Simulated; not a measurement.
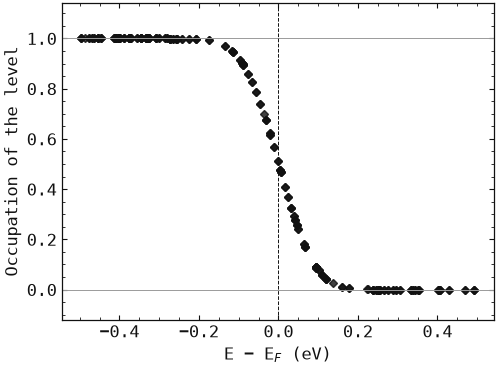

Occupations of the one-electron levels of the k mesh against their energy, from a run on Ni3Pt, space group Pm-3m (No. 221), 8 atoms in the cell, with the program.

Q: Name the smearing function and its width.

A: Gaussian smearing with a width of 0.1 eV. The occupations stay between 0 and 1 and die off fast, as an error function; the slope at the Fermi level is 1/(√π × width).

The run behind this (8 atoms in its input) needed 38 s of wall time on one thread of Arm Neoverse V2. The host was shared with other jobs. The program was a development build.
